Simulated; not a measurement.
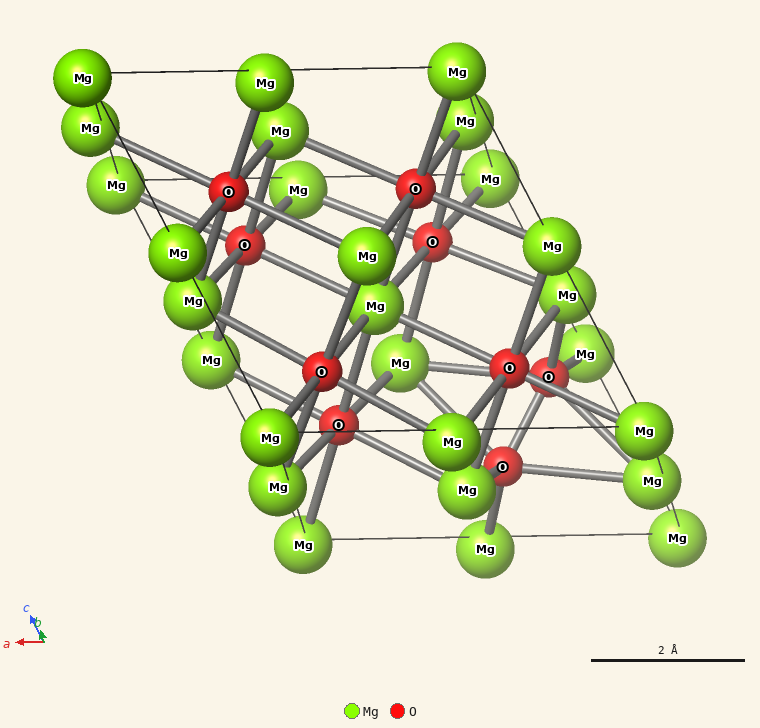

Fig. 1: The structure as given in the input (ball-and-stick view of the cell of the calculation, seen at an oblique angle).

## Molecular dynamics of Mg8O9 (part 1 of 3)

Mg8O9 (defect cell, 17 atoms in the cell), computed with DFT PBE, scalar-relativistic, plane waves, PAW, PAW set soft_1, spin-polarised.

The structure derives from an entry of the Crystallography Open Database. It belongs to a series of runs on one base structure; here: dynamics from the start.

**The input**
```yaml
crystal:
  lattice:
    - [0.0, 3.899, 3.899]
    - [3.899, 0.0, 3.899]
    - [3.899, 3.899, 0.0]
  atoms:
    - { symbol: Mg, position: [0.01692095, -0.00237032, -0.01231756] }
    - { symbol: O, position: [0.14946154, 0.2427141, 0.36476214] }
    - { symbol: Mg, position: [0.00432394, -0.0327706, 0.51009494] }
    - { symbol: O, position: [0.27175537, 0.24289411, 0.74257825] }
    - { symbol: Mg, position: [0.0334479, 0.48091556, 0.00439357] }
    - { symbol: O, position: [0.27164795, 0.74283515, 0.24253124] }
    - { symbol: Mg, position: [0.00429602, 0.51814549, 0.50995384] }
    - { symbol: O, position: [0.27180634, 0.74249393, 0.74269891] }
    - { symbol: Mg, position: [0.53913703, -0.0324223, -0.02486608] }
    - { symbol: O, position: [0.77162843, 0.24264738, 0.24277964] }
    - { symbol: Mg, position: [0.5097388, 0.00450147, 0.48097799] }
    - { symbol: O, position: [0.77181091, 0.24257218, 0.74274189] }
    - { symbol: Mg, position: [0.53914538, 0.51779886, -0.0247359] }
    - { symbol: O, position: [0.77177068, 0.74278968, 0.24256191] }
    - { symbol: Mg, position: [0.52675926, 0.48780904, 0.49751259] }
    - { symbol: O, position: [0.77163773, 0.74262517, 0.74274807] }
    - { symbol: O, position: [0.39343328, 0.24264629, 0.12096055] }
magnetization:
  spin_polarized: true
basis:
  ecutwfc: 420.0
kpoints:
  mp_grid: { grid: [2, 2, 2] }
hamiltonian:
  xc: pbe
  pseudopotentials: { kind: paw, paw: { folder: soft_1 } }
scf:
  occupations: { method: fermi_dirac, width: 0.05 }
  lower_state_search: "off"
md:
  timestep: 1
  n_steps: 250
  ensemble: nvt_langevin
  temperature: 1500.0
  initial_velocities: maxwell_boltzmann
  seed: 737185
  friction: 0.05
```

Hardware: 1 thread of Intel Xeon @ 2.50GHz (Skylake/Cascade Lake), 64 GiB of memory available, shared host.

Run as:
```bash
dft run input.yaml --threads 1 --pin off --max-ram 3072MiB --backend cpu --events-out ev --progress --plain --runs-dir out
```

**The program's output**
```
Warning: md: disabling space-group detection — thermal motion breaks the input geometry's symmetry, so no spatial operation reduces the k-mesh or symmetrises the density; time reversal is kept, so that k and −k are solved as one point where they differ and the mesh holds both, and exact exchange and, on two spinor components, a DFT+U term hold to it where the run has them: on two components no moment then forms, and a state that bears one, which a typed moment (crystal.atoms[].spin; refused beside efield: under a hybrid functional) reaches, can lie lower, under hf by electronvolts; crystal.symmetry.detect: false (a key that needs symmetry detection or time reversal refuses this as the deck is read) with time_reversal: false beside it drops time reversal too
Engine: dft, x86_64-unknown-linux-gnu
Pseudopotentials: kind: paw
Pseudopotential: Mg, paw, valence charge 10, recommended cutoff 420 eV (normal), [file]
Pseudopotential: O, paw, valence charge 6, recommended cutoff 420 eV (normal), [file]
Functional definition: PBE
  parameter kappa = 0.804
  parameter beta = 0.06672455060314922
  exchange = pbe_x(kappa = kappa, mu = beta*pi^2/3)
  correlation = pbe_c(beta = beta)
Crystal: 17 atoms, lattice volume = 118.547 Å³
Basis set: ecut = 420 eV, 2277 PW (Γ), exchange–correlation on 80×80×80 points (8 copies of the dense FFT grid, shifted against one another)
Bands: 84, of which v1, the nominal top of the filled ones, is band 67 counted from 1 (66 counted from 0)
Symmetry: 1 space group operations
k-points: 8
Non-local potential: Mg, projectors of the file, l = 0: 3, l = 1: 2, l = 2: 1
Non-local potential: O, projectors of the file, l = 0: 2, l = 1: 2, l = 2: 1
PAW form: soft (Blöchl's): semilocal exchange-correlation on the pseudo side does not see the compensation charge
PAW one-centre angular grid: Mg, 110 points (default); XC on 64 Gauss nodes
PAW one-centre angular grid: O, 110 points (default); XC on 64 Gauss nodes
Initial density: superposition of atomic densities (chi_scale 0.1, normalization cell, long waves kept (reshape's long-wave potential 0.06 eV rms))
Initial wavefunctions: pseudopotential atomic-orbital guess
Functional: x = pbe(κ = 0.804, μ = 0.2195149727645171), c = pbe(β = 0.06672455060314922)
SCF iter   1: F=—  HF=-20506.307497 eV  |F-HF|=—  |Δ(HF+E_count)|=         —  Δρ=5.68e-2 (↑5.68e-2 ↓5.68e-2)  dr2=1.05e1  dr2_m=0.00e0  M=0.000 μB ∫|m|=0.000 μB  β_m=0.30  ethr=3.10e-3  ⟨swp⟩=6.0  Hψ=2851  notcnv=0  defer=6
preconditioner: auto → Resta (q_TF=auto, 2.785 Å⁻¹)  ε∞=3.3  [insulator: Δε(μ)=4.155 eV  Ē_g=18.698 eV  σ=0.050 eV  W_gap=1.00  n_scr=50 (ndim 8)  ℏωp=28.5 eV  f_vac=0.000  D(μ)=0.00/eV (n_scr^D=0)  ε∞_Penn≈3.3]
spin=Collinear: Resta preconditioning applied to the charge; magnetization (m = ρ↑ − ρ↓) channel mixes plain (no charge-response kernel on spin).
SCF iter   2: F=—  HF=-20504.605548 eV  |F-HF|=—  |Δ(HF+E_count)|=    1.70e0  Δρ=3.75e-2 (↑3.75e-2 ↓3.75e-2)  dr2=4.41e0  dr2_m=0.00e0  M=0.000 μB ∫|m|=0.000 μB  β_m=0.55  ethr=3.10e-3  ⟨swp⟩=3.2  Hψ=1081  notcnv=0  defer=77
SCF iter   3: F=—  HF=-20503.967638 eV  |F-HF|=—  |Δ(HF+E_count)|=   6.38e-1  Δρ=8.28e-3 (↑8.28e-3 ↓8.28e-3)  dr2=2.40e-1  dr2_m=0.00e0  M=0.000 μB ∫|m|=0.000 μB  β_m=0.66  ethr=3.10e-3  ⟨swp⟩=3.0  Hψ=1249  notcnv=0  defer=77
SCF iter   4: F=—  HF=-20504.000827 eV  |F-HF|=—  |Δ(HF+E_count)|=   3.32e-2  Δρ=2.16e-3 (↑2.16e-3 ↓2.16e-3)  dr2=1.46e-2  dr2_m=0.00e0  M=0.000 μB ∫|m|=0.000 μB  β_m=0.73  ethr=1.79e-4  ⟨swp⟩=2.9  Hψ=1145  notcnv=0  defer=77
SCF iter   5: F=—  HF=-20504.003602 eV  |F-HF|=—  |Δ(HF+E_count)|=   2.77e-3  Δρ=5.94e-4 (↑5.94e-4 ↓5.94e-4)  dr2=1.01e-3  dr2_m=0.00e0  M=0.000 μB ∫|m|=0.000 μB  β_m=0.78  ethr=1.09e-5  ⟨swp⟩=2.0  Hψ=1016  notcnv=0  defer=77
SCF iter   6: F=—  HF=-20504.003971 eV  |F-HF|=—  |Δ(HF+E_count)|=   3.69e-4  Δρ=2.13e-4 (↑2.13e-4 ↓2.13e-4)  dr2=1.37e-4  dr2_m=0.00e0  M=0.000 μB ∫|m|=0.000 μB  β_m=0.77  ethr=7.51e-7  ⟨swp⟩=2.0  Hψ=1047  notcnv=0  defer=77
SCF iter   7: F=—  HF=-20504.003989 eV  |F-HF|=—  |Δ(HF+E_count)|=   1.85e-5  Δρ=5.65e-5 (↑5.65e-5 ↓5.65e-5)  dr2=9.93e-6  dr2_m=0.00e0  M=0.000 μB ∫|m|=0.000 μB  β_m=0.78  ethr=1.02e-7  ⟨swp⟩=2.0  Hψ=857  notcnv=0  defer=77
SCF iter   8: F=—  HF=-20504.004163 eV  |F-HF|=—  |Δ(HF+E_count)|=   1.74e-4  Δρ=1.33e-5 (↑1.33e-5 ↓1.33e-5)  dr2=5.52e-7  dr2_m=0.00e0  M=0.000 μB ∫|m|=0.000 μB  β_m=0.86  ethr=7.41e-9  ⟨swp⟩=2.0  Hψ=889  notcnv=0  defer=77
SCF iter   9: F=-20504.004163 eV  HF=-20504.004163 eV  |F-HF|=2.87e-8  |Δ(HF+E_count)|=   3.35e-7  Δρ=4.34e-6 (↑4.34e-6 ↓4.34e-6)  dr2=7.01e-8  dr2_m=0.00e0  M=0.000 μB ∫|m|=0.000 μB  ethr=7.46e-11  ⟨swp⟩=4.0  Hψ=2260  notcnv=0
SCF 1 converged in 9 iterations: F = -20504.004163 eV  dr2 = 7.01e-8
  greatest PAW one-centre occupation: 1.001 electrons in one spin orbital (limit 2), on the Mg atom at site 2 (counted from 0), in its partial waves of l = 1
md step     0: t =     0.00 fs  T =  1411.8 K  F+E_penalty+E_count = -20504.00416345 eV  E_kin = 3.102240 eV  (9 SCF iters)
Initial density: handed on by an earlier stage of this run
Initial wavefunctions: those handed on with the density
iter 1 solved again at ethr=9.06e-6 eV; its pass at ethr=3.10e-3 eV (dr2=1.21e-2 eV) is discarded
SCF iter   1: F=—  HF=-20503.963967 eV  |F-HF|=—  |Δ(HF+E_count)|=         —  Δρ=2.24e-3 (↑2.24e-3 ↓2.24e-3)  dr2=1.20e-2  dr2_m=0.00e0  M=0.000 μB ∫|m|=0.000 μB  β_m=0.30  ethr=9.06e-6  ⟨swp⟩=2.6  Hψ=2693  notcnv=0
preconditioner: auto → Resta (q_TF=auto, 2.785 Å⁻¹)  ε∞=3.3  [insulator: Δε(μ)=5.807 eV  Ē_g=18.731 eV  σ=0.050 eV  W_gap=1.00  n_scr=50 (ndim 8)  ℏωp=28.5 eV  f_vac=0.000  D(μ)=0.00/eV (n_scr^D=0)  ε∞_Penn≈3.3]
spin=Collinear: Resta preconditioning applied to the charge; magnetization (m = ρ↑ − ρ↓) channel mixes plain (no charge-response kernel on spin).
SCF iter   2: F=—  HF=-20503.962214 eV  |F-HF|=—  |Δ(HF+E_count)|=   1.75e-3  Δρ=1.57e-3 (↑1.57e-3 ↓1.57e-3)  dr2=5.87e-3  dr2_m=0.00e0  M=0.000 μB ∫|m|=0.000 μB  β_m=0.63  ethr=8.93e-6  ⟨swp⟩=1.0  Hψ=672  notcnv=0
SCF iter   3: F=—  HF=-20503.960723 eV  |F-HF|=—  |Δ(HF+E_count)|=   1.49e-3  Δρ=2.06e-4 (↑2.06e-4 ↓2.06e-4)  dr2=1.44e-4  dr2_m=0.00e0  M=0.000 μB ∫|m|=0.000 μB  β_m=0.63  ethr=4.38e-6  ⟨swp⟩=2.0  Hψ=907  notcnv=0
SCF iter   4: F=—  HF=-20503.960698 eV  |F-HF|=—  |Δ(HF+E_count)|=   2.51e-5  Δρ=7.20e-5 (↑7.20e-5 ↓7.20e-5)  dr2=1.22e-5  dr2_m=0.00e0  M=0.000 μB ∫|m|=0.000 μB  β_m=0.79  ethr=1.08e-7  ⟨swp⟩=2.1  Hψ=977  notcnv=0
SCF iter   5: F=—  HF=-20503.960698 eV  |F-HF|=—  |Δ(HF+E_count)|=   4.34e-7  Δρ=1.50e-5 (↑1.50e-5 ↓1.50e-5)  dr2=5.15e-7  dr2_m=0.00e0  M=0.000 μB ∫|m|=0.000 μB  β_m=0.78  ethr=9.10e-9  ⟨swp⟩=2.0  Hψ=1095  notcnv=0
SCF iter   6: F=-20503.960698 eV  HF=-20503.960698 eV  |F-HF|=1.27e-8  |Δ(HF+E_count)|=   5.50e-8  Δρ=5.04e-6 (↑5.04e-6 ↓5.04e-6)  dr2=6.63e-8  dr2_m=0.00e0  M=0.000 μB ∫|m|=0.000 μB  ethr=7.46e-11  ⟨swp⟩=4.0  Hψ=2296  notcnv=0
SCF 2 converged in 6 iterations: F = -20503.960698 eV  dr2 = 6.63e-8
md step     1: t =     1.00 fs  T =  1345.3 K  F+E_penalty+E_count = -20503.96069844 eV  E_kin = 2.956162 eV  (6 SCF iters)
[... from here on the SCF iterations and repeated set-up lines of each step are left out, up to the last step ...]
md step     2: t =     2.00 fs  T =  1257.2 K  F+E_penalty+E_count = -20503.84194712 eV  E_kin = 2.762648 eV  (6 SCF iters)
md step     3: t =     3.00 fs  T =  1280.3 K  F+E_penalty+E_count = -20503.65885446 eV  E_kin = 2.813391 eV  (6 SCF iters)
md step     4: t =     4.00 fs  T =  1338.4 K  F+E_penalty+E_count = -20503.41082023 eV  E_kin = 2.941069 eV  (6 SCF iters)
md step     5: t =     5.00 fs  T =  1119.4 K  F+E_penalty+E_count = -20503.12694854 eV  E_kin = 2.459746 eV  (6 SCF iters)
md step     6: t =     6.00 fs  T =  1013.9 K  F+E_penalty+E_count = -20502.84021519 eV  E_kin = 2.227967 eV  (6 SCF iters)
md step     7: t =     7.00 fs  T =   853.1 K  F+E_penalty+E_count = -20502.56994552 eV  E_kin = 1.874619 eV  (6 SCF iters)
md step     8: t =     8.00 fs  T =   788.7 K  F+E_penalty+E_count = -20502.33237304 eV  E_kin = 1.733207 eV  (6 SCF iters)
md step     9: t =     9.00 fs  T =   678.6 K  F+E_penalty+E_count = -20502.13297145 eV  E_kin = 1.491083 eV  (6 SCF iters)
md step    10: t =    10.00 fs  T =   800.2 K  F+E_penalty+E_count = -20501.93224125 eV  E_kin = 1.758280 eV  (6 SCF iters)
md step    11: t =    11.00 fs  T =   779.7 K  F+E_penalty+E_count = -20501.70981609 eV  E_kin = 1.713309 eV  (6 SCF iters)
md step    12: t =    12.00 fs  T =   805.7 K  F+E_penalty+E_count = -20501.48727143 eV  E_kin = 1.770542 eV  (6 SCF iters)
md step    13: t =    13.00 fs  T =   737.7 K  F+E_penalty+E_count = -20501.29162188 eV  E_kin = 1.621120 eV  (6 SCF iters)
md step    14: t =    14.00 fs  T =   845.1 K  F+E_penalty+E_count = -20501.14875515 eV  E_kin = 1.857097 eV  (6 SCF iters)
md step    15: t =    15.00 fs  T =   899.2 K  F+E_penalty+E_count = -20501.05673632 eV  E_kin = 1.975874 eV  (6 SCF iters)
md step    16: t =    16.00 fs  T =   897.2 K  F+E_penalty+E_count = -20501.04274245 eV  E_kin = 1.971601 eV  (6 SCF iters)
md step    17: t =    17.00 fs  T =  1118.1 K  F+E_penalty+E_count = -20501.09117824 eV  E_kin = 2.456899 eV  (6 SCF iters)
md step    18: t =    18.00 fs  T =  1153.7 K  F+E_penalty+E_count = -20501.15400327 eV  E_kin = 2.535250 eV  (6 SCF iters)
md step    19: t =    19.00 fs  T =  1213.6 K  F+E_penalty+E_count = -20501.20374166 eV  E_kin = 2.666832 eV  (6 SCF iters)
md step    20: t =    20.00 fs  T =  1235.4 K  F+E_penalty+E_count = -20501.24819839 eV  E_kin = 2.714670 eV  (6 SCF iters)
md step    21: t =    21.00 fs  T =  1202.0 K  F+E_penalty+E_count = -20501.29772625 eV  E_kin = 2.641256 eV  (6 SCF iters)
md step    22: t =    22.00 fs  T =  1197.9 K  F+E_penalty+E_count = -20501.32904844 eV  E_kin = 2.632270 eV  (6 SCF iters)
md step    23: t =    23.00 fs  T =  1478.2 K  F+E_penalty+E_count = -20501.35138287 eV  E_kin = 3.248127 eV  (7 SCF iters)
md step    24: t =    24.00 fs  T =  1586.2 K  F+E_penalty+E_count = -20501.37646044 eV  E_kin = 3.485651 eV  (7 SCF iters)
md step    25: t =    25.00 fs  T =  1595.5 K  F+E_penalty+E_count = -20501.38569312 eV  E_kin = 3.505956 eV  (7 SCF iters)
md step    26: t =    26.00 fs  T =  1808.6 K  F+E_penalty+E_count = -20501.36467143 eV  E_kin = 3.974357 eV  (7 SCF iters)
md step    27: t =    27.00 fs  T =  1617.6 K  F+E_penalty+E_count = -20501.32075462 eV  E_kin = 3.554587 eV  (7 SCF iters)
md step    28: t =    28.00 fs  T =  1497.2 K  F+E_penalty+E_count = -20501.30854176 eV  E_kin = 3.289928 eV  (7 SCF iters)
md step    29: t =    29.00 fs  T =  1456.0 K  F+E_penalty+E_count = -20501.31205938 eV  E_kin = 3.199463 eV  (6 SCF iters)
md step    30: t =    30.00 fs  T =  1541.7 K  F+E_penalty+E_count = -20501.32471626 eV  E_kin = 3.387680 eV  (7 SCF iters)
md step    31: t =    31.00 fs  T =  1526.2 K  F+E_penalty+E_count = -20501.40088357 eV  E_kin = 3.353605 eV  (7 SCF iters)
md step    32: t =    32.00 fs  T =  1594.4 K  F+E_penalty+E_count = -20501.50090420 eV  E_kin = 3.503510 eV  (7 SCF iters)
md step    33: t =    33.00 fs  T =  1560.5 K  F+E_penalty+E_count = -20501.55997949 eV  E_kin = 3.429138 eV  (6 SCF iters)
md step    34: t =    34.00 fs  T =  1614.4 K  F+E_penalty+E_count = -20501.55036672 eV  E_kin = 3.547572 eV  (6 SCF iters)
md step    35: t =    35.00 fs  T =  1611.6 K  F+E_penalty+E_count = -20501.45895447 eV  E_kin = 3.541280 eV  (6 SCF iters)
md step    36: t =    36.00 fs  T =  1544.7 K  F+E_penalty+E_count = -20501.31754855 eV  E_kin = 3.394248 eV  (7 SCF iters)
md step    37: t =    37.00 fs  T =  1200.3 K  F+E_penalty+E_count = -20501.15319123 eV  E_kin = 2.637635 eV  (6 SCF iters)
md step    38: t =    38.00 fs  T =  1184.3 K  F+E_penalty+E_count = -20501.04573950 eV  E_kin = 2.602471 eV  (6 SCF iters)
```

The PBE dynamics run behind this (17 atoms in its input) needed 17 min on one thread of Intel Xeon Platinum 8259CL (Skylake/Cascade Lake). The machine was shared, so the time is rough. The program was a development build.
